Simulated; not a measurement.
# MgBr+ (triplet): correlated methods under varied settings at distance Br1–Mg2 = 3.502 Å

Aim: run MgBr+ (triplet) at one geometry under a spread of methods and options, and see what each costs and gives.

Computed with an electronic-structure code, Gaussian basis. Level: the settings change from run to run.

47 further runs of the same task are left out: 22 for a known fault of the program, 2 for a mislabelled method, 19 that didn't finish, 4 set aside as unsound or not needed.

## 1. The system

The geometry derives from a PBE0/def2-TZVP stationary point (not a proven minimum). One bond is set to the value named and the two fragments are kept rigid. No spin-orbit coupling is included. The filled d shell of Br may be among the frozen orbitals whatever the setting's name suggests; the logs give the count.

2 atoms, charge 1, spin multiplicity 3.

Atoms are counted from 1 here; the program's logs count them from 0.

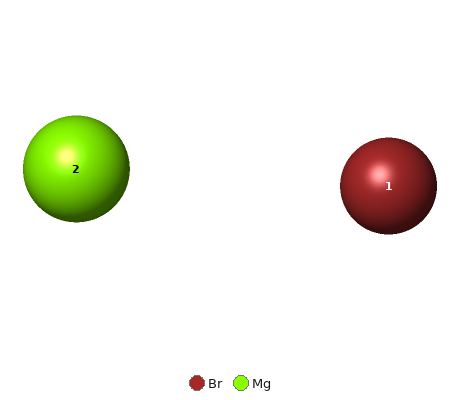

The structure; bromine red, magnesium green; atoms are numbered from 1 in the order of the file.

Coordinates:

```csv
atom,x (Å),y (Å),z (Å)
Br1,0.00000,0.00000,0.00000
Mg2,0.00000,0.00000,3.50200
```

## 2. MP2 on ROHF/cc-pVDZ

Contents of in.yaml:

```yaml
crystal:
  periodic: [false, false, false]
  atoms:
    - {symbol: Br, position_ang: [0.000000, 0.000000, 0.000000]}
    - {symbol: Mg, position_ang: [0.000000, 0.000000, 3.502000]}
basis:
  gaussian: {orbitals: cc-pVDZ}
total_charge: 1
magnetization: {spin_polarized: false, initial_magnetization: 2}
correlation: {method: mp2, electrons: outside_noble_gas}
scf: {lower_state_search: off}
output: {forces: true}
```

The run is started by

```console
$ dft run in.yaml --threads 1 --pin off --events-out ev --progress --plain --max-ram 2393MiB
```

Standard output:

```text
Functional definition: HF
  name "HF"
  cite "Fock, Z. Phys. 61, 126 (1930) doi:10.1007/BF01340294"
  parent pbe
  exchange = exact_x
  correlation = 0
these checks for a lower state are left out or cut short: starts, cluster_reference, orbital_swaps, neighbouring_geometries, increment
479 factors; integrals over basis functions are off by at most 4.1e-4 eV
mean field evaluation 1: about -75422.1205 eV, gradient 1.3e1 eV
mean field evaluation 2: about -75422.1266 eV, gradient 1.3e1 eV
mean field evaluation 4: about -75422.8566 eV, gradient 5.5e-1 eV
mean field evaluation 8: about -75422.8624 eV, gradient 1.5e-1 eV
mean field evaluation 16: about -75422.8629 eV, gradient 1.8e-5 eV
mean field -75422.86293927 eV, -2771.7390895654 hartree, gradient 1.7e-6 eV, S^2 2.000000; 0 other end points of the search recorded, 0 dependent functions left out
19 core orbitals not correlated: weight in the atoms' cores, before any rotation towards them, 1.000 or more for the frozen orbitals, at most 0.000 for the correlated occupied ones
reference -75422.86293927 eV, -2771.7390895654 hartree; 5, 3 occupied and 21, 23 virtual orbitals, 479 factors
second order -2.62234423 eV of doubles, -0.06564621 eV of singles
the calculation of the forces begins
Total energy: -75425.55092971 eV, -2771.8378713922 hartree
Atom 0 at     0.000000     0.000000     0.000000 Å, force     0.000000     0.000000     0.292634 eV/Å
Atom 1 at     0.000000     0.000000     3.502000 Å, force    -0.000000    -0.000000    -0.292634 eV/Å
Dipole moment:     0.000000     0.000000     2.163577 e Å
Checks for a lower state left out: starts, cluster_reference, orbital_swaps, neighbouring_geometries, increment
```

It took 4.4 s on 1 thread of Intel Xeon at 2.50GHz, shared host.

## 3. HF/cc-pVDZ

Changes to in.yaml since step 2:

```diff
@@ -9,4 +9,3 @@
 magnetization: {spin_polarized: false, initial_magnetization: 2}
-correlation: {method: mp2, electrons: outside_noble_gas}
-scf: {lower_state_search: off}
-output: {forces: true}
+hamiltonian: {xc: hf}
+output: {orbitals: {seedname: orbitals}}
```

Launched as before.

Standard output:

```text
Functional definition: HF
  name "HF"
  cite "Fock, Z. Phys. 61, 126 (1930) doi:10.1007/BF01340294"
  parent pbe
  exchange = exact_x
  correlation = 0
479 factors; integrals over basis functions are off by at most 4.1e-4 eV
mean field evaluation 1: about -75422.1205 eV, gradient 1.3e1 eV
mean field evaluation 2: about -75422.1266 eV, gradient 1.3e1 eV
mean field evaluation 4: about -75422.8566 eV, gradient 5.5e-1 eV
mean field evaluation 8: about -75422.8624 eV, gradient 1.5e-1 eV
mean field evaluation 16: about -75407.7004 eV, gradient 8.7e0 eV
mean field evaluation 32: about -75422.3027 eV, gradient 5.0e0 eV
mean field evaluation 64: about -75422.4305 eV, gradient 1.3e-3 eV
mean field -75422.86293927 eV, -2771.7390895654 hartree, gradient 1.8e-5 eV, S^2 2.000000; 3 other end points of the search recorded, 0 dependent functions left out
reference -75422.86293927 eV, -2771.7390895654 hartree; 24, 22 occupied and 21, 23 virtual orbitals, 479 factors
Total energy: -75422.86293927 eV, -2771.7390895654 hartree
```

Run time: 5.5 s. Hardware: 1 thread of Intel Xeon at 2.50GHz, shared host.

## 4. CISD/cc-pVDZ

Changes to in.yaml since step 3:

```diff
@@ -9,3 +9,3 @@
 magnetization: {spin_polarized: false, initial_magnetization: 2}
-hamiltonian: {xc: hf}
-output: {orbitals: {seedname: orbitals}}
+hamiltonian: {pseudopotentials: {relativity: scalar}}
+correlation: {active_space: {ras: {orbitals: [3, 2, 21], electrons: 8, max_holes: 2, max_particles: 2}, fixed_orbitals: true}}
```

The command is unchanged.

Standard output:

```text
Functional definition: HF
  name "HF"
  cite "Fock, Z. Phys. 61, 126 (1930) doi:10.1007/BF01340294"
  parent pbe
  exchange = exact_x
  correlation = 0
479 factors; integrals over basis functions are off by at most 4.1e-4 eV
mean field evaluation 1: about -76100.6802 eV, gradient 1.3e1 eV
mean field evaluation 2: about -76100.6859 eV, gradient 1.3e1 eV
mean field evaluation 4: about -76101.4133 eV, gradient 5.5e-1 eV
mean field evaluation 8: about -76101.4191 eV, gradient 1.5e-1 eV
mean field evaluation 16: about -76101.4196 eV, gradient 3.2e-2 eV
mean field evaluation 32: about -76101.0274 eV, gradient 3.3e-1 eV
mean field evaluation 64: about -76101.4196 eV, gradient 6.4e-6 eV
mean field -76101.41961415 eV, -2796.6755874250 hartree, gradient 6.4e-6 eV, S^2 2.000000; 8 other end points of the search recorded, 0 dependent functions left out
reference -76101.41961415 eV, -2796.6755874250 hartree; 24, 22 occupied and 21, 23 virtual orbitals, 479 factors
state -76104.38050066 eV, -2796.7843979974 hartree
Total energy: -76104.38050066 eV, -2796.7843979974 hartree
Relativity: scalar
```

Run time: 10 s. Hardware: 1 thread of Intel Xeon at 2.50GHz, shared host.

From the report: 9,568 determinants.

## 5. BCCD(T) on ROHF/cc-pVDZ

Contents of in.yaml:

```yaml
crystal:
  periodic: [false, false, false]
  atoms:
    - {symbol: Br, position_ang: [0.000000, 0.000000, 0.000000]}
    - {symbol: Mg, position_ang: [0.000000, 0.000000, 3.502000]}
basis:
  gaussian: {orbitals: cc-pVDZ, point_charges: [{charge: 0.50, position_ang: [4.584, -0.423, 0.644]}]}
total_charge: 1
magnetization: {spin_polarized: false, initial_magnetization: 2}
correlation: {method: bccd_t, electrons: outside_noble_gas}
```

Same command.

Standard output:

```text
Functional definition: HF
  name "HF"
  cite "Fock, Z. Phys. 61, 126 (1930) doi:10.1007/BF01340294"
  parent pbe
  exchange = exact_x
  correlation = 0
479 factors; integrals over basis functions are off by at most 4.1e-4 eV
mean field evaluation 1: about -75420.8214 eV, gradient 1.3e1 eV
mean field evaluation 2: about -75420.8279 eV, gradient 1.3e1 eV
mean field evaluation 4: about -75421.5497 eV, gradient 5.3e-1 eV
mean field evaluation 8: about -75421.5548 eV, gradient 1.5e-1 eV
mean field evaluation 16: about -75421.4929 eV, gradient 4.0e0 eV
mean field evaluation 32: about -75421.5553 eV, gradient 8.4e-5 eV
mean field evaluation 64: about -75421.5195 eV, gradient 7.1e-1 eV
mean field evaluation 96: about -75421.5541 eV, gradient 3.1e-2 eV
mean field evaluation 128: about -75421.0767 eV, gradient 3.3e0 eV
mean field evaluation 160: about -75421.4922 eV, gradient 3.7e-2 eV
mean field evaluation 192: about -75421.1335 eV, gradient 1.9e-4 eV
mean field -75421.55528941 eV, -2771.6910343195 hartree, gradient 1.3e-6 eV, S^2 2.000000; 11 other end points of the search recorded, 0 dependent functions left out
mean field evaluation 224: about -75420.8607 eV, gradient 1.0e1 eV
mean field evaluation 256: about -75421.5886 eV, gradient 3.2e-1 eV
mean field evaluation 288: about -75421.6046 eV, gradient 1.4e-1 eV
determinant -75421.55528941 eV, -2771.6910343195 hartree, with singles and doubles -75424.61639925 eV, -2771.8035280314 hartree
determinant -75421.49219031 eV, -2771.6887154703 hartree, with singles and doubles -75424.55556004 eV, -2771.8012922315 hartree
determinant -75421.13347505 eV, -2771.6755329276 hartree, with singles and doubles -75424.18234702 eV, -2771.7875769061 hartree
determinant -75421.55528941 eV, -2771.6910343195 hartree, with singles and doubles -75424.62651251 eV, -2771.8038996866 hartree
determinant -75421.49219031 eV, -2771.6887154703 hartree, with singles and doubles -75424.56568250 eV, -2771.8016642249 hartree
determinant -75421.13347505 eV, -2771.6755329276 hartree, with singles and doubles -75424.18523380 eV, -2771.7876829932 hartree
19 core orbitals not correlated: weight in the atoms' cores, before any rotation towards them, 1.000 or more for the frozen orbitals, at most 0.000 for the correlated occupied ones
reference -75421.55528941 eV, -2771.6910343195 hartree; 5, 3 occupied and 21, 23 virtual orbitals, 479 factors
second order -2.62190024 eV of doubles, -0.06568167 eV of singles
cycle   1  -3.07262666 eV  change   -1.4e-3 eV  update   1.5e-3
cycle   2  -3.07233803 eV  change    2.9e-4 eV  update   3.8e-4
cycle   3  -3.07220077 eV  change    1.4e-4 eV  update   1.7e-4
cycle   4  -3.07217703 eV  change    2.4e-5 eV  update   5.7e-5
cycle   5  -3.07218415 eV  change   -7.1e-6 eV  update   2.5e-5
cycle   6  -3.07218630 eV  change   -2.1e-6 eV  update   8.6e-6
perturbative correction -0.03186766 eV, -0.0011711148 hartree
Total energy: -75424.65934337 eV, -2771.8051061984 hartree
```

It took 29 s on 1 thread of Intel Xeon at 2.50GHz, shared host.

From the report: correlation -3.1041 eV; largest double amplitude 0.05.

## 6. CCSDT on ROHF/aug-cc-pVDZ

Contents of in.yaml:

```yaml
crystal:
  periodic: [false, false, false]
  atoms:
    - {symbol: Br, position_ang: [0.000000, 0.000000, 0.000000]}
    - {symbol: Mg, position_ang: [0.000000, 0.000000, 3.502000]}
basis:
  gaussian: {orbitals: aug-cc-pVDZ}
total_charge: 1
magnetization: {spin_polarized: false, initial_magnetization: 2}
hamiltonian: {pseudopotentials: {relativity: none}}
correlation: {method: ccsdt, electrons: outside_noble_gas}
scf: {lower_state_search: off}
```

Same command.

Standard output:

```text
Functional definition: HF
  name "HF"
  cite "Fock, Z. Phys. 61, 126 (1930) doi:10.1007/BF01340294"
  parent pbe
  exchange = exact_x
  correlation = 0
these checks for a lower state are left out or cut short: stability, starts, cluster_reference, orbital_swaps, neighbouring_geometries, increment
1099 factors; integrals over basis functions are off by at most 1.9e-7 eV
mean field evaluation 1: about -75422.1386 eV, gradient 1.3e1 eV
mean field evaluation 2: about -75422.1388 eV, gradient 1.3e1 eV
mean field evaluation 4: about -75422.9272 eV, gradient 6.0e-1 eV
mean field evaluation 8: about -75422.9350 eV, gradient 1.0e-3 eV
mean field -75422.93502559 eV, -2771.7417386888 hartree, gradient 2.5e-6 eV, S^2 2.000000; 0 other end points of the search recorded, 0 dependent functions left out
19 core orbitals not correlated: weight in the atoms' cores, before any rotation towards them, 1.000 or more for the frozen orbitals, at most 0.000 for the correlated occupied ones
reference -75422.93502559 eV, -2771.7417386888 hartree; 5, 3 occupied and 39, 41 virtual orbitals, 1099 factors
second order -2.78106261 eV of doubles, -0.06700668 eV of singles
cycle   1  -3.16926494 eV  change   -3.2e-1 eV  update   4.3e-2
cycle   2  -3.30270721 eV  change   -1.3e-1 eV  update   1.7e-2
cycle   3  -3.32384444 eV  change   -2.1e-2 eV  update   8.6e-3
cycle   4  -3.32179774 eV  change    2.0e-3 eV  update   3.9e-3
cycle   5  -3.32151694 eV  change    2.8e-4 eV  update   1.9e-3
cycle   6  -3.32166298 eV  change   -1.5e-4 eV  update   9.3e-4
cycle   7  -3.32169629 eV  change   -3.3e-5 eV  update   4.6e-4
cycle   8  -3.32179180 eV  change   -9.6e-5 eV  update   2.6e-4
cycle   9  -3.32182459 eV  change   -3.3e-5 eV  update   1.6e-4
cycle  10  -3.32178166 eV  change    4.3e-5 eV  update   9.5e-5
cycle  11  -3.32178735 eV  change   -5.7e-6 eV  update   5.7e-5
cycle  12  -3.32179763 eV  change   -1.0e-5 eV  update   2.8e-5
cycle  13  -3.32180242 eV  change   -4.8e-6 eV  update   1.6e-5
cycle  14  -3.32180494 eV  change   -2.5e-6 eV  update   8.4e-6
cycle  15  -3.32180583 eV  change   -8.9e-7 eV  update   3.5e-6
cycle  16  -3.32180596 eV  change   -1.3e-7 eV  update   1.6e-6
cycle  17  -3.32180602 eV  change   -5.8e-8 eV  update   6.6e-7
Total energy: -75426.25683161 eV, -2771.8638128085 hartree
Checks for a lower state left out: stability, starts, cluster_reference, orbital_swaps, neighbouring_geometries, increment
```

It took 26 s on 1 thread of Intel Xeon at 2.50GHz, shared host; peak memory 0.27 GiB.

From the report: correlation -3.3218 eV; T1 0.015; largest double amplitude 0.04.

## 7. CCSD on ROHF/6-31G

Contents of in.yaml:

```yaml
crystal:
  periodic: [false, false, false]
  atoms:
    - {symbol: Br, position_ang: [0.000000, 0.000000, 0.000000]}
    - {symbol: Mg, position_ang: [0.000000, 0.000000, 3.502000]}
basis:
  gaussian: {orbitals: 6-31G}
total_charge: 1
magnetization: {spin_polarized: false, initial_magnetization: 2}
correlation: {method: ccsd, electrons: outside_noble_gas}
scf: {lower_state_search: full}
output: {forces: true}
```

Launched as before.

Standard output:

```text
Functional definition: HF
  name "HF"
  cite "Fock, Z. Phys. 61, 126 (1930) doi:10.1007/BF01340294"
  parent pbe
  exchange = exact_x
  correlation = 0
391 factors; integrals over basis functions are off by at most 6.1e-4 eV
mean field evaluation 1: about -75412.8282 eV, gradient 1.4e1 eV
mean field evaluation 2: about -75412.8504 eV, gradient 1.4e1 eV
mean field evaluation 4: about -75413.5423 eV, gradient 5.9e-1 eV
mean field evaluation 8: about -75413.5486 eV, gradient 2.0e-1 eV
mean field evaluation 16: about -75413.4659 eV, gradient 8.1e0 eV
mean field evaluation 32: about -75413.1519 eV, gradient 6.1e-2 eV
mean field evaluation 64: about -75413.1520 eV, gradient 2.6e-4 eV
mean field evaluation 96: about -75413.5495 eV, gradient 1.1e-6 eV
mean field evaluation 128: about -75413.5353 eV, gradient 4.5e-1 eV
mean field evaluation 160: about -75413.1520 eV, gradient 1.3e-2 eV
mean field evaluation 192: about -75413.1520 eV, gradient 2.0e-6 eV
mean field -75413.54946540 eV, -2771.3968257137 hartree, gradient 7.9e-6 eV, S^2 2.000000; 13 other end points of the search recorded, 0 dependent functions left out
mean field evaluation 224: about -75412.8898 eV, gradient 1.1e1 eV
mean field evaluation 256: about -75413.1999 eV, gradient 4.3e-1 eV
determinant -75413.54946540 eV, -2771.3968257137 hartree, with singles and doubles -75414.41389270 eV, -2771.4285928311 hartree
determinant -75413.15202110 eV, -2771.3822199050 hartree, with singles and doubles -75413.98920656 eV, -2771.4129859034 hartree
determinant -75413.54946540 eV, -2771.3968257137 hartree, with singles and doubles -75414.45010284 eV, -2771.4299235290 hartree
determinant -75413.15202110 eV, -2771.3822199050 hartree, with singles and doubles -75414.01568003 eV, -2771.4139587852 hartree
19 core orbitals not correlated: weight in the atoms' cores, before any rotation towards them, 1.000 or more for the frozen orbitals, at most 0.000 for the correlated occupied ones
reference -75413.54946540 eV, -2771.3968257137 hartree; 5, 3 occupied and 18, 20 virtual orbitals, 391 factors
second order -0.73118887 eV of doubles, -0.01068841 eV of singles
cycle   1  -0.90063723 eV  change    2.0e-7 eV  update   3.7e-6
cycle   2  -0.90063725 eV  change   -1.9e-8 eV  update   2.3e-6
cycle   3  -0.90063731 eV  change   -5.5e-8 eV  update   1.1e-6
cycle   4  -0.90063727 eV  change    3.3e-8 eV  update   4.3e-7
cycle   5  -0.90063726 eV  change    1.7e-8 eV  update   1.7e-7
the calculation of the forces begins
Total energy: -75414.45010266 eV, -2771.4299235225 hartree
Atom 0 at     0.000000     0.000000     0.000000 Å, force    -0.000000     0.000000     0.161005 eV/Å
Atom 1 at     0.000000     0.000000     3.502000 Å, force     0.000000    -0.000000    -0.161005 eV/Å
Dipole moment:     0.000000    -0.000000     2.228078 e Å
```

Wall time 19 s (1 thread of Intel Xeon at 2.50GHz, shared host).

From the report: correlation -0.9006 eV; T1 0.014; largest double amplitude 0.04.

## 8. CCSDT on ROHF/cc-pVDZ

Contents of in.yaml:

```yaml
crystal:
  periodic: [false, false, false]
  atoms:
    - {symbol: Br, position_ang: [0.000000, 0.000000, 0.000000]}
    - {symbol: Mg, position_ang: [0.000000, 0.000000, 3.502000]}
basis:
  gaussian: {orbitals: cc-pVDZ}
total_charge: 1
magnetization: {spin_polarized: false, initial_magnetization: 2}
correlation: {method: ccsdt, electrons: outside_noble_gas}
scf: {lower_state_search: off}
```

The command is unchanged.

Standard output:

```text
Functional definition: HF
  name "HF"
  cite "Fock, Z. Phys. 61, 126 (1930) doi:10.1007/BF01340294"
  parent pbe
  exchange = exact_x
  correlation = 0
these checks for a lower state are left out or cut short: stability, starts, cluster_reference, orbital_swaps, neighbouring_geometries, increment
814 factors; integrals over basis functions are off by at most 1.2e-7 eV
mean field evaluation 1: about -75422.1197 eV, gradient 1.3e1 eV
mean field evaluation 2: about -75422.1267 eV, gradient 1.3e1 eV
mean field evaluation 4: about -75422.8567 eV, gradient 5.5e-1 eV
mean field evaluation 8: about -75422.8624 eV, gradient 1.5e-1 eV
mean field -75422.86296276 eV, -2771.7390904288 hartree, gradient 2.4e-6 eV, S^2 2.000000; 0 other end points of the search recorded, 0 dependent functions left out
19 core orbitals not correlated: weight in the atoms' cores, before any rotation towards them, 1.000 or more for the frozen orbitals, at most 0.000 for the correlated occupied ones
reference -75422.86296276 eV, -2771.7390904288 hartree; 5, 3 occupied and 21, 23 virtual orbitals, 814 factors
second order -2.62234213 eV of doubles, -0.06564626 eV of singles
cycle   1  -2.99592949 eV  change   -3.1e-1 eV  update   3.7e-2
cycle   2  -3.09709063 eV  change   -1.0e-1 eV  update   1.5e-2
cycle   3  -3.11084017 eV  change   -1.4e-2 eV  update   7.5e-3
cycle   4  -3.11223113 eV  change   -1.4e-3 eV  update   3.8e-3
cycle   5  -3.11099471 eV  change    1.2e-3 eV  update   1.7e-3
cycle   6  -3.11089157 eV  change    1.0e-4 eV  update   8.9e-4
cycle   7  -3.11115231 eV  change   -2.6e-4 eV  update   4.0e-4
cycle   8  -3.11120473 eV  change   -5.2e-5 eV  update   2.6e-4
cycle   9  -3.11115344 eV  change    5.1e-5 eV  update   1.4e-4
cycle  10  -3.11115627 eV  change   -2.8e-6 eV  update   9.0e-5
cycle  11  -3.11115294 eV  change    3.3e-6 eV  update   5.6e-5
cycle  12  -3.11116682 eV  change   -1.4e-5 eV  update   2.4e-5
cycle  13  -3.11116787 eV  change   -1.0e-6 eV  update   1.4e-5
cycle  14  -3.11116739 eV  change    4.8e-7 eV  update   6.2e-6
cycle  15  -3.11116761 eV  change   -2.2e-7 eV  update   2.2e-6
cycle  16  -3.11116800 eV  change   -4.0e-7 eV  update   9.5e-7
Total energy: -75425.97413076 eV, -2771.8534237441 hartree
Checks for a lower state left out: stability, starts, cluster_reference, orbital_swaps, neighbouring_geometries, increment
```

Run time: 8 s. Hardware: 1 thread of Intel Xeon at 2.50GHz, shared host.

From the report: correlation -3.1112 eV; T1 0.014; largest double amplitude 0.05.

## 9. The runs in one table

Where basis and cores are those of an earlier UCCSDT(Q)/cc-pVDZ run (-75425.9818 eV), and the state is the same kind, the miss against it is given.

| level | correlated | functions | energy (eV) | from UCCSDT(Q) (meV) | time |
| --- | --- | --- | --- | --- | --- |
| MP2 on ROHF/cc-pVDZ | outside noble gas | 45 | -75425.5509 | 430.9 | 4.4 s |
| HF/cc-pVDZ |  | 45 | -75422.8629 | 3118.9 | 5.5 s |
| CISD/cc-pVDZ (relativity set) | outside noble gas | 45 | -76104.3805 |  | 10 s |
| BCCD(T) on ROHF/cc-pVDZ (beside a point charge) | outside noble gas | 45 | -75424.6593 |  | 29 s |
| CCSDT on ROHF/aug-cc-pVDZ | outside noble gas | 63 | -75426.2568 |  | 26 s |
| CCSD on ROHF/6-31G | outside noble gas | 42 | -75414.4501 |  | 19 s |
| CCSDT on ROHF/cc-pVDZ | outside noble gas | 45 | -75425.9741 | 7.7 | 8 s |

## 10. Results

| quantity | value |
| --- | --- |
| runs | 7 |
| quickest | MP2 on ROHF/cc-pVDZ, 4.4 s |
| slowest | BCCD(T) on ROHF/cc-pVDZ (beside a point charge), 29 s |

**Reading.** Total energies in different bases, with other cores or another treatment of relativity can't be set against each other. BCCD(T) on ROHF/cc-pVDZ (beside a point charge) took 7 times as long as MP2 on ROHF/cc-pVDZ; the jobs differ in more than the method. Among the correlated runs with a miss given, it spans +8 to +431 meV. Hartree-Fock, CASSCF and CASCI lack dynamic correlation by design.
